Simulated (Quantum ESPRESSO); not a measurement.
# Which axis? Three views of Rb₂IrF₆

Rb₂IrF₆ (space group P3̄m1, No. 164), a = 5.969 Å and c = 4.816 Å. This is the relaxed structure, by vdW-DF in Quantum ESPRESSO.

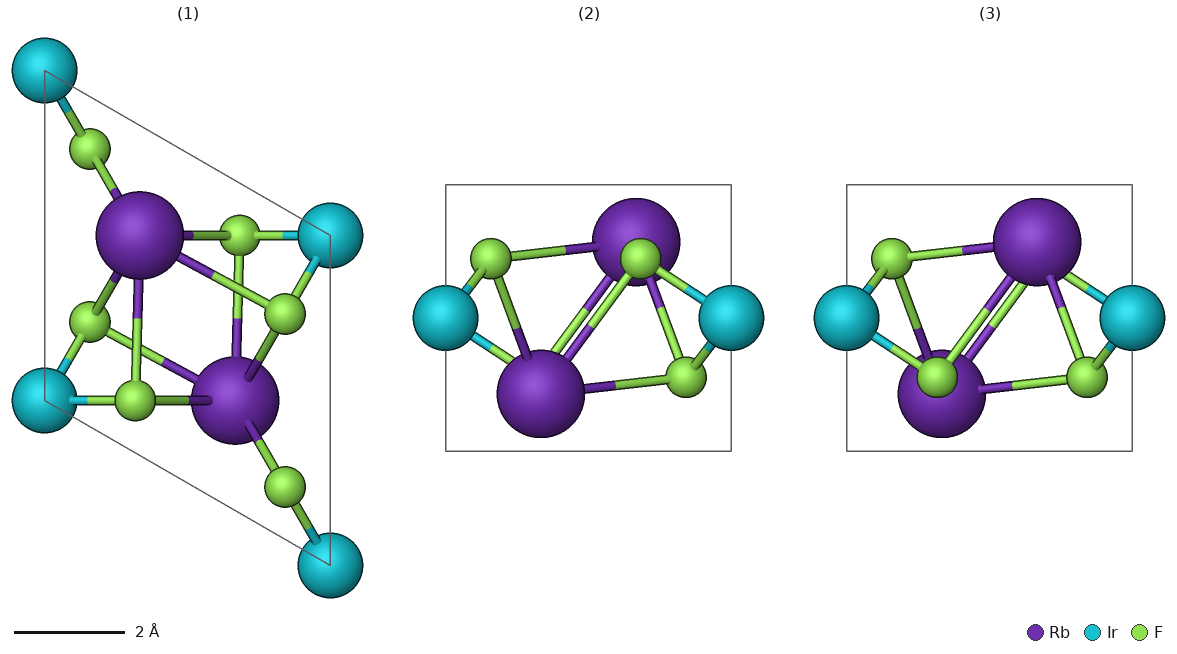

## Questions

1. Which panel looks down c?

## Answers

1. Panel (1). Down c the outline of a hexagonal cell is a rhombus with angles of 60° and 120°, 5.97 Å on a side. The other two show rectangles of 5.17 by 4.82 Å, since a and b make an angle of 120° and so one of them is seen foreshortened.

Atoms that lie behind one another merge in such a view: the 12 balls drawn show at 8 places down a, 8 places down b and 12 places down c.

Run time: 15 min on 4 MPI ranks of Arm Neoverse V1, shared host (Quantum ESPRESSO's pw.x, cell relaxation, vdW-DF-cx, Rb2IrF6, 9 atoms, k-mesh 6×6×6, cutoff 612.3 eV).

[This study's Quantum ESPRESSO runs used version 7.5.]
